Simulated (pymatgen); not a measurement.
# X-ray powder lines of MgSiP₂

MgSiP₂ is tetragonal, space group I4̄2d (No. 122). What is shown is a simulation from the crystal structure: Cu Kα₁ radiation (1.5406 Å), from 5° to 65°, kinematic theory, the atoms at rest. Lines under 0.5 % of the strongest are left out.

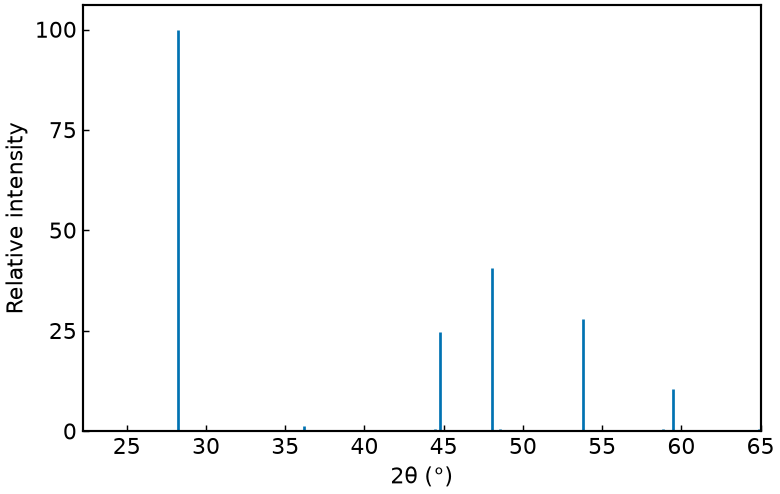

## Exercises

1. How many lines reach a fifth of the strongest?
2. Where would the line at 48.04° stand with Mo Kα radiation (0.71073 Å)?
3. What d belongs to the highest line, at 2θ = 28.25°?
4. (220) stands at 44.77° and (112) at 28.25°. What are a and c of this tetragonal cell?

## Answers

1. Four: at 28.2°, 44.8°, 48.0° and 53.8°.
2. The spacing stays at 1.893 Å, so sin θ = 0.71073 / (2 × 1.893) = 0.1878 and 2θ = 21.6°.
3. d = λ / (2 sin θ) = 1.5406 / (2 × sin 14.125°) = 3.156 Å; the planes are (112).
4. (220) gives a = d√(h² + k²) = 2.023 × 2.828 = 5.72 Å. With it (112), at d = 3.157 Å, leaves l²/c² = 1/d² − (h² + k²)/a² = 0.0393 Å⁻², so c = 10.09 Å.

The run (pymatgen, X-ray powder pattern, MgSiP2) took 2.6 s on 1 thread of Arm Neoverse N1, shared host.
